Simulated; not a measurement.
**Quasi-harmonic thermodynamics of Ge (Germanium, Fd-3m)**

How much does Germanium expand with temperature?

What experiment has found for this phase:
- volume expansion coefficient 16.2 1e-6/K, heat capacity C_P per formula unit 23.3 J/mol/K and bulk modulus 78 GPa near room temperature (given in “High-Throughput Prediction of Finite-Temperature Properties using the Quasi-Harmonic Approximation”, 2016, arXiv:1603.06924)

Main program and level: unnamed code; DFT PBEsol, scalar-relativistic, plane waves, PAW, in the first sound run; inputs show where later runs differ.

## Step 1: Starting point

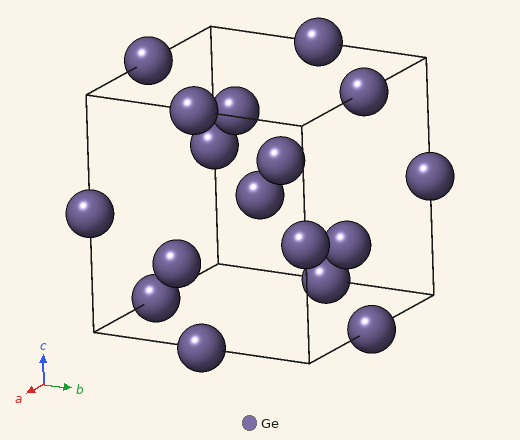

The starting structure, seen slightly off an axis (germanium purple). This picture shows the conventional cell, with its axes. Some periodic images of atoms are drawn too.

## Step 2: A first coarse run

A cheap single point shows whether the cell is a metal or an insulator and how far it is from rest; that sets the k-mesh and the occupations of what follows.

File input.yaml:

```yaml
crystal:
  lattice:
    - [0.0, 2.82891, 2.82891]
    - [2.82891, 0.0, 2.82891]
    - [2.82891, 2.82891, 0.0]
  atoms:
    - { symbol: Ge, position: [0.0, 0.0, 0.0] }
    - { symbol: Ge, position: [0.25, 0.25, 0.25] }
kpoints:
  mp_grid: { grid: [6, 6, 6] }
hamiltonian:
  xc: pbesol
scf:
  occupations: { method: gaussian, width: 0.1 }
  lower_state_search: "off"
output:
  forces: true
  stress: true
  eigenvalues: true
```

Started as:

```sh
$ dft run input.yaml --threads 8 --pin off --max-ram 16384MiB --backend cpu --events-out ev --progress --plain --runs-dir out
```

Numbers of over 12 decimals in the logs are rounded to 6 here.

What it wrote:

```text
Engine: dft, aarch64-unknown-linux-gnu
Pseudopotentials: kind: paw
Pseudopotential: Ge, paw, valence charge 14, recommended cutoff 420 eV (normal), Ge.paw
Functional definition: PBEsol
  exchange = pbesol_x
  correlation = pbesol_c
Crystal: 2 atoms, lattice volume = 45.278 Å³
Basis set: ecut = 420 eV, 893 PW (Γ), exchange–correlation on 54×54×54 points (8 copies of the dense FFT grid, shifted against one another)
Bands: 18, of which v1, the nominal top of the filled ones, is band 14 counted from 1 (13 counted from 0)
Symmetry: 48 space group operations
Space group: Fd-3m (ITA 227), of the structure as read, at distance tolerance 3.6e-5 Å
k-points: 16 of 216
Non-local potential: Ge, projectors of the file, l = 0: 2, l = 1: 2, l = 2: 3, l = 3: 1
PAW form: soft (Blöchl's): semilocal exchange-correlation on the pseudo side does not see the compensation charge
PAW frozen core: Ge, regenerated for the run's functional, and the local potential with it (the file was generated under x = pbe(κ = 0.804, μ = 0.219515), c = pbe(β = 0.066725))
PAW one-centre angular grid: Ge, 590 points (default); XC on 64 Gauss nodes
Initial density: superposition of atomic densities (neutral atoms: chi_scale 0, normalization atom), corrected by the library's trained network
Initial wavefunctions: pseudopotential atomic-orbital guess
Functional: x = pbesol(κ = 0.804, μ = 0.123457), c = pbesol(β = 0.046)
SCF iter   1: F=—  HF=-8506.947790 eV  |F-HF|=—  |Δ(HF+E_count)|=         —  Δρ=1.96e-3  dr2=2.03e-3  ethr=1.77e-3  ⟨swp⟩=5.6  Hψ=1326  notcnv=0
preconditioner: auto → none  [insulator: Δε(μ)=0.113 eV  Ē_g=23.350 eV  σ=0.100 eV  W_gap=0.53  n_scr=14 (ndim 8)  ℏωp=29.2 eV  f_vac=0.080  D(μ)=0.29/eV (n_scr^D=0)  ε∞_Penn≈2.6]
SCF iter   2: F=—  HF=-8506.946546 eV  |F-HF|=—  |Δ(HF+E_count)|=   1.24e-3  Δρ=1.01e-3  dr2=3.36e-4  ethr=7.26e-6  ⟨swp⟩=2.6  Hψ=600  notcnv=0
SCF iter   3: F=—  HF=-8506.946652 eV  |F-HF|=—  |Δ(HF+E_count)|=   1.06e-4  Δρ=2.74e-4  dr2=2.33e-5  ethr=1.20e-6  ⟨swp⟩=2.0  Hψ=513  notcnv=0
SCF iter   4: F=—  HF=-8506.946625 eV  |F-HF|=—  |Δ(HF+E_count)|=   2.71e-5  Δρ=8.49e-5  dr2=2.23e-6  ethr=8.30e-8  ⟨swp⟩=2.0  Hψ=513  notcnv=0
SCF iter   5: F=—  HF=-8506.946625 eV  |F-HF|=—  |Δ(HF+E_count)|=   7.64e-7  Δρ=2.90e-5  dr2=2.60e-7  ethr=7.95e-9  ⟨swp⟩=2.0  Hψ=507  notcnv=0
SCF iter   6: F=-8506.946625 eV  HF=-8506.946625 eV  |F-HF|=2.28e-9  |Δ(HF+E_count)|=   5.42e-8  Δρ=4.53e-6  dr2=5.33e-9  ethr=3.57e-10  ⟨swp⟩=5.0  Hψ=1290  notcnv=0
SCF 1 converged in 6 iterations: F = -8506.946625 eV  dr2 = 5.33e-9
  greatest PAW one-centre occupation: 0.998 electrons in one spin orbital (limit 2), on the Ge atom at site 1 (counted from 0), in its partial waves of l = 2
SCF converged after 6 iterations
Free energy (F): -8506.946625 eV
Harris-Foulkes:  -8506.946625 eV  (|F-HF|=2.28e-9)
Internal energy: -8506.945205 eV  (E = F + TS)
E sigma→0 (E₀):  -8506.945915 eV
Entropy (-TS):   -0.001420 eV (-0.710 meV/atom)
Fermi energy:    8.474093 eV
--- Per-component energies (eV) ---
  E_band       = -302.091372
  E_kinetic    = 223.377623
  E_local      = -4944.783197  (includes V_loc(G=0)·N_el)
  E_nonlocal   = 840.574860
  E_hartree    = 2167.711826
  E_xc         = -150.017341
  E_vxc        = -129.578966  (∫ρ·V_xc dr)
  E_paw        = -3958.510845  (= ΣΔE_a)
  E_vpaw       = -627.110855  (= ΣTr[D̂ρ^β])
  E_aug_tail   = 0.000703  (compensation charges beyond the density's cutoff)
  E_ewald      = -2687.134708
  E_core_change = 1.835872  (= ΣΔE_core)
  E_smearing   = -0.001420  (= −TS)
  E_closure    = 0.000000  (closes the sum)
  Σ components = -8506.946625   (vs F -8506.946625, Δ=0.00e0)
--- Forces (eV/Å), atoms counted from 1 ---
  atom   1  Ge     0.00000000    -0.00000000    -0.00000000
  atom   2  Ge     0.00000000     0.00000000    -0.00000000
  max |Σ_I F_I| component: 3.70e-17 eV/Å
--- Stress (GPa, compression-positive) ---
        0.718491      -0.000000       0.000000
       -0.000000       0.718491      -0.000000
        0.000000      -0.000000       0.718491
  P = ⅓ Tr σ = 0.7185 GPa (7.185 kbar)
--- Band table (eV; the first three rows and the last of 16) ---
  k-point 0: bands = [... 10 lower, -4.3456, 8.4337, 8.4507, 8.4507, 8.4507, 10.9728, 10.9728, 10.9728]
  k-point 1: bands = [... 10 lower, -4.0084, 5.2631, 7.9255, 7.9255, 9.3575, 11.6662, 11.6662, 12.5572]
  k-point 2: bands = [... 10 lower, -3.0728, 2.3384, 7.2796, 7.2796, 8.7944, 12.1873, 12.1873, 15.3941]
  k-point 15: bands = [... 10 lower, -0.3768, -0.3768, 4.6877, 4.6877, 11.0772, 11.0772, 14.9621, 14.9621]
```

It took 0.9 s on 8 threads of Arm Neoverse V1, shared host; peak memory 0.3 GiB.

In the SCF lines HF is the Harris–Foulkes energy and dr2 the Hartree energy of the density residual, in eV; the loop may stop once dr2 is under the threshold and the program's other checks hold. Hψ counts applications of the Hamiltonian.

Numbers from this step:

```yaml
pressure: 0.7185 GPa
volume_per_atom: 22.64 Å³/atom
gap_on_the_k_mesh: 0 eV
```

The start is under 0.72 GPa at this level and looks like a metal on this mesh.

## Step 3: Finding the static equilibrium

The vibrations must be taken about the equilibrium of this functional, not about the starting cell, so the structure is relaxed.

input.yaml, the sections that differ from step 2:

```yaml
kpoints:
  mp_grid: { grid: [14, 14, 14] }
output:
  forces: true
  stress: true
  eigenvalues: true
  write_density: true
  write_potential: true
  elf: true
  volumetric_format: npy
relax:
  adjacent_minimum: "off"
  f_tol: 0.005
  max_steps: 80
  cell: { stress_tol: 0.05 }
# crystal, hamiltonian, scf: as in step 2
```

What it wrote:

```text
[...]
Crystal: 2 atoms, lattice volume = 45.278 Å³
Basis set: ecut = 420 eV, 893 PW (Γ), exchange–correlation on 54×54×54 points (8 copies of the dense FFT grid, shifted against one another)
Bands: 18, of which v1, the nominal top of the filled ones, is band 14 counted from 1 (13 counted from 0)
Symmetry: 48 space group operations
[...]
k-points: 104 of 2744
[...]
SCF iter   1: F=—  HF=-8506.994430 eV  |F-HF|=—  |Δ(HF+E_count)|=         —  Δρ=2.54e-3  dr2=3.48e-3  ethr=1.77e-3  ⟨swp⟩=5.7  Hψ=8772  notcnv=0
[...]
SCF iter   6: F=-8506.993072 eV  HF=-8506.993072 eV  |F-HF|=2.09e-9  |Δ(HF+E_count)|=   3.60e-8  Δρ=2.07e-6  dr2=9.13e-10  ethr=3.42e-10  ⟨swp⟩=8.1  Hψ=12809  notcnv=0
SCF 1 converged in 6 iterations: F = -8506.993072 eV  dr2 = 9.13e-10
[...]
relax step   1: F+E_penalty+E_count = -8506.99307175 eV  Δ(F+E_penalty+E_count) = +0.000e0 eV  max|allowed force component| = 9.252e-18 eV/Å  Δτ_max = 0.0000 Å  P = +0.654 GPa  Ω = 45.278 Å³  (6 SCF iters, dr2 threshold 1.00e-7 eV, accepted)
Crystal: 2 atoms, lattice volume = 45.629 Å³
[...]
iter 1 solved again at ethr=3.11e-7 eV; its pass at ethr=3.10e-3 eV (dr2=8.71e-5 eV) is discarded
[...]
SCF iter   5: F=-8506.993867 eV  HF=-8506.993867 eV  |F-HF|=5.31e-8  |Δ(HF+E_count)|=   1.88e-7  Δρ=8.75e-6  dr2=2.50e-8  ethr=5.10e-10  ⟨swp⟩=8.0  Hψ=12658  notcnv=0
SCF 2 converged in 5 iterations: F = -8506.993867 eV  dr2 = 2.50e-8
relax step   2: F+E_penalty+E_count = -8506.99386709 eV  Δ(F+E_penalty+E_count) = -7.953e-4 eV  max|allowed force component| = 7.864e-17 eV/Å  Δτ_max = 0.0000 Å  P = +0.122 GPa  Ω = 45.629 Å³  energy of the carried Pulay correction = -5.085e-5 eV  (5 SCF iters, dr2 threshold 2.00e-7 eV, accepted)
Crystal: 2 atoms, lattice volume = 45.710 Å³
[...]
SCF iter   5: F=-8506.993887 eV  HF=-8506.993887 eV  |F-HF|=2.47e-9  |Δ(HF+E_count)|=   9.31e-9  Δρ=1.54e-6  dr2=9.99e-10  ethr=5.32e-11  ⟨swp⟩=6.5  Hψ=9813  notcnv=0
SCF 3 converged in 5 iterations: F = -8506.993887 eV  dr2 = 9.99e-10
relax step   3: F+E_penalty+E_count = -8506.99388713 eV  Δ(F+E_penalty+E_count) = -2.004e-5 eV  max|allowed force component| = 4.337e-17 eV/Å  Δτ_max = 0.0000 Å  P = +0.002 GPa  Ω = 45.710 Å³  energy of the carried Pulay correction = -6.260e-5 eV  (5 SCF iters, dr2 threshold 3.74e-8 eV, accepted)
[...]
SCF iter   1: F=—  HF=-8506.993955 eV  |F-HF|=—  |Δ(HF+E_count)|=         —  Δρ=5.39e-6  dr2=2.79e-9  ethr=2.35e-7  ⟨swp⟩=2.4  Hψ=12827  notcnv=0
eigensolver tolerance schedule: the retry pair's looser diagonalisation over-reported the residual by 23569.43 of it (diagonalisation noise at an unbounded share of the residual, at the tolerance the schedule requests for it); recorded, not acted on — ethr = c·dr2/N_el stays at c = 1.0e-1
SCF iter   2: F=—  HF=-8506.993952 eV  |F-HF|=—  |Δ(HF+E_count)|=   2.84e-6  Δρ=5.31e-6  dr2=5.48e-9  ethr=9.96e-12  ⟨swp⟩=3.0  Hψ=4527  notcnv=0
[...]
SCF iter   5: F=-8506.993952 eV  HF=-8506.993952 eV  |F-HF|=9.09e-12  |Δ(HF+E_count)|=  7.82e-11  Δρ=1.21e-7  dr2=9.55e-12  ethr=1.00e-12  ⟨swp⟩=5.0  Hψ=7079  notcnv=0
SCF 4 converged in 5 iterations: F = -8506.993952 eV  dr2 = 9.55e-12
relax step   4: F+E_penalty+E_count = -8506.99395170 eV  Δ(F+E_penalty+E_count) = -6.457e-5 eV  max|allowed force component| = 5.551e-17 eV/Å  Δτ_max = 0.0000 Å  P = +0.002 GPa  Ω = 45.710 Å³  stress off target by 2.39e-3 GPa  SCF on the basis re-selected at this cell (its energy is not comparable with the rows above)  (5 SCF iters)
basis re-selected at this cell: Δ(F+E_penalty+E_count) = -6.457e-5 eV, ΔP = +0.000 GPa vs the last step (what re-selecting the basis moved, of the pressure what is left beyond the Pulay correction that the steps carried, after the strain that the cell walked since its last selection, with what the two solves' SCF thresholds leave and, on support functions, any second-order correction that the steps lacked; it is no m [...]
SCF converged after 5 iterations
Free energy (F): -8506.993952 eV
[...]
Internal energy: -8506.993706 eV  (E = F + TS)
E sigma→0 (E₀):  -8506.993829 eV
Entropy (-TS):   -0.000246 eV (-0.123 meV/atom)
Fermi energy:    8.330602 eV
[...]
--- Stress (GPa, compression-positive) ---
        0.002389      -0.000000      -0.000000
        0.000000       0.002389       0.000000
       -0.000000       0.000000       0.002389
  P = ⅓ Tr σ = 0.0024 GPa (0.024 kbar)
--- Band table (eV; the first three rows and the last of 104) ---
  k-point 0: bands = [... 10 lower, -4.4074, 8.2119, 8.3153, 8.3153, 8.3153, 10.8378, 10.8378, 10.8378]
  k-point 1: bands = [... 10 lower, -4.3454, 6.9663, 8.1901, 8.1901, 9.1324, 11.0046, 11.0046, 11.1013]
  k-point 2: bands = [... 10 lower, -4.1611, 5.5816, 7.9041, 7.9041, 9.2458, 11.3862, 11.3862, 11.9994]
  k-point 103: bands = [... 10 lower, -0.4578, -0.4578, 4.4571, 4.4571, 11.9182, 11.9182, 13.6246, 13.6246]
--- Relaxed structure (3 steps of the walk, 3 accepted, 1 SCFs on fresh bases) ---
  F+E_penalty+E_count = -8506.99395170 eV   max|allowed force component| = 5.551e-17 eV/Å   (the final SCF, on the basis selected at the relaxed cell)
  cell:  # Å, volume = 45.7102 Å³
    - [0, 2.837882, 2.837882]
    - [2.837882, 0, 2.837882]
    - [2.837882, 2.837882, 0]
  atoms:
    - { symbol: Ge, position: [0, 0, 0] }
    - { symbol: Ge, position: [0.25, 0.25, 0.25] }
```

Elapsed: 3.2 s, on 8 threads; peak memory 0.44 GiB.

The steps of the relaxation:

```csv
step,energy less that of the first step (eV),largest force component (eV/Å),pressure (GPa),volume (Å³)
1,0.0000,0.0000,0.65,45.28
2,-0.0008,0.0000,0.12,45.63
3,-0.0008,0.0000,0.00,45.71
4*,-0.0009,0.0000,0.00,45.71
```

Relaxation steps marked * repeat the geometry before them on a plane-wave basis chosen anew for their cell, so energy and pressure can jump there.

Forces are held to the 48 operations that the run works with; a distortion that breaks them can't arise in this run.

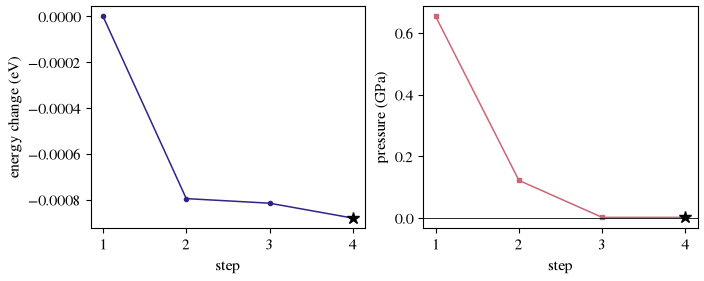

Energy and pressure along the relaxation. Stars mark steps on a basis chosen anew.

```
conventional cell, symmetrised  before  after  change
                         a (Å)   5.658  5.676  +0.3 %
                         b (Å)   5.658  5.676  +0.3 %
                         c (Å)   5.658  5.676  +0.3 %
              volume (Å³/atom)   22.64  22.86  +1.0 %
```

The relaxed structure:

```xyz
2
Lattice="0.0000 2.8379 2.8379 2.8379 0.0000 2.8379 2.8379 2.8379 0.0000" Properties=species:S:1:pos:R:3 pbc="T T T"
Ge    0.0000    0.0000    0.0000
Ge    1.4189    1.4189    1.4189
```

This step gave:

| Item | Value |
| --- | --- |
| pressure | 0.002389 GPa |
| volume per atom | 22.86 Å³/atom |

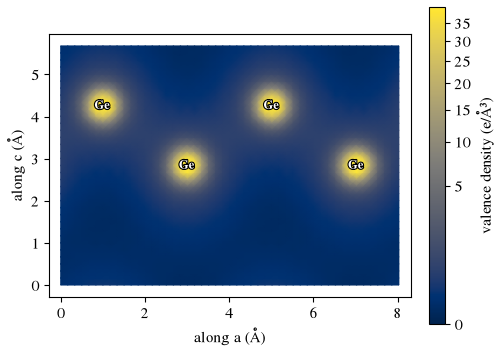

Valence density in the ac plane of a cell with a along [110], b along [-110] and c along [001] of the cube at fractional y = 0.000, with atoms of Ge within 0.2 Å of it. It is the smooth field of the valence electrons, not physical close to the nuclei. The map starts off the cell's origin, so that atoms lie inside it. The colour scale is stretched toward low values.

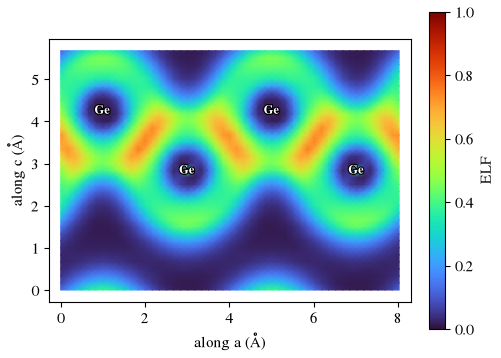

ELF in the ac plane of a cell with a along [110], b along [-110] and c along [001] of the cube at fractional y = 0.000, with atoms of Ge within 0.2 Å of it. It is the smooth field of the valence electrons, not physical close to the nuclei. The map starts off the cell's origin, so that atoms lie inside it.

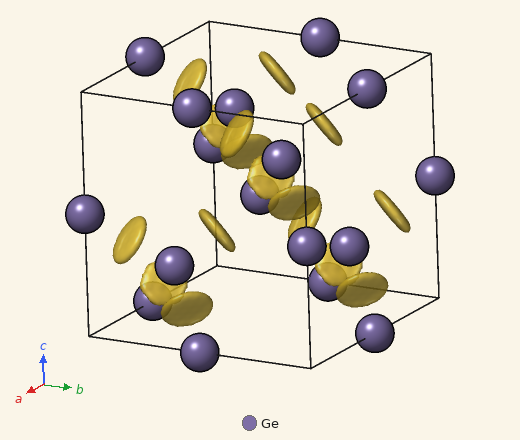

Surface of ELF = 0.68.

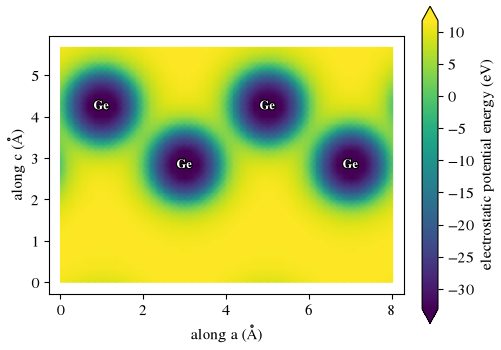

Electrostatic potential energy in the ac plane of a cell with a along [110], b along [-110] and c along [001] of the cube at fractional y = 0.000, with atoms of Ge within 0.2 Å of it. With pseudopotentials it is smooth inside the atoms' cores, unlike the true potential. The map starts off the cell's origin, so that atoms lie inside it.

The relaxation ends with a pressure of 0.00 GPa.

## Step 4: Tight relaxation

The thresholds are tightened for a last relaxation ahead of the phonons, and where mesh or smearing change with them the cell follows.

File input.yaml:

```yaml
crystal:
  lattice:
    - [0.0, 2.8378823604, 2.8378823604]
    - [2.8378823604, 0.0, 2.8378823604]
    - [2.8378823604, 2.8378823604, 0.0]
  atoms:
    - { symbol: Ge, position: [0.0, 0.0, 0.0] }
    - { symbol: Ge, position: [0.25, 0.25, 0.25] }
kpoints:
  mp_grid: { grid: [16, 16, 16] }
hamiltonian:
  xc: pbesol
scf:
  occupations: { method: methfessel_paxton, width: 0.2 }
  lower_state_search: "off"
output:
  forces: true
  stress: true
  eigenvalues: true
relax:
  adjacent_minimum: "off"
  f_tol: 0.001
  max_steps: 60
  cell: { stress_tol: 0.01 }
```

What it wrote:

```text
[...]
Crystal: 2 atoms, lattice volume = 45.710 Å³
Basis set: ecut = 420 eV, 893 PW (Γ), exchange–correlation on 54×54×54 points (8 copies of the dense FFT grid, shifted against one another)
Bands: 18, of which v1, the nominal top of the filled ones, is band 14 counted from 1 (13 counted from 0)
Symmetry: 48 space group operations
[...]
k-points: 145 of 4096
[...]
k-point 144: bands = [... 10 lower, -0.4529, -0.4529, 4.4237, 4.4237, 12.5584, 12.5584, 12.9419, 12.9419]
--- Relaxed structure (1 steps of the walk, 1 accepted, 1 SCFs on fresh bases) ---
[...]
cell:  # Å, volume = 45.7102 Å³
    - [0.0, 2.8378823604, 2.8378823604]
    - [2.8378823604, 0.0, 2.8378823604]
    - [2.8378823604, 2.8378823604, 0.0]
  atoms:
    - { symbol: Ge, position: [0.0, 0.0, 0.0] }
    - { symbol: Ge, position: [0.25, 0.25, 0.25] }
[key lines of the parts left out:]
SCF converged after 5 iterations
Free energy (F): -8506.994088 eV
Fermi energy:    8.333912 eV
P = ⅓ Tr σ = 0.0019 GPa (0.019 kbar)
```

Elapsed: 2.6 s, on 8 threads; peak memory 0.45 GiB.

Little changed from the start: no atom moved by 0.005 Å and no cell edge by 0.1 %.

This step gave:

| Quantity | Value |
| --- | --- |
| pressure | 0.001879 GPa |

The residual pressure is 0.0019 GPa, small enough for phonons.

(Continued in part 2 of 3.)

[Logs are printed without paths, hosts, clocks, repeated set-up lines and the standing remarks that a program may print on its own settings, such as how far it seeks lower states.]

[Hosts, paths, dates, database ids (printed as entryN), source tags and the programs' standing remarks are cut or masked in the printed files.]

[A step with changed settings may run another functional than the one named; its input shows which.]

[Pressures of single members of a volume series are the stress at the run's cutoff; with an incomplete basis they can lie off −dE/dV of the same runs, and they are not shown converged.]
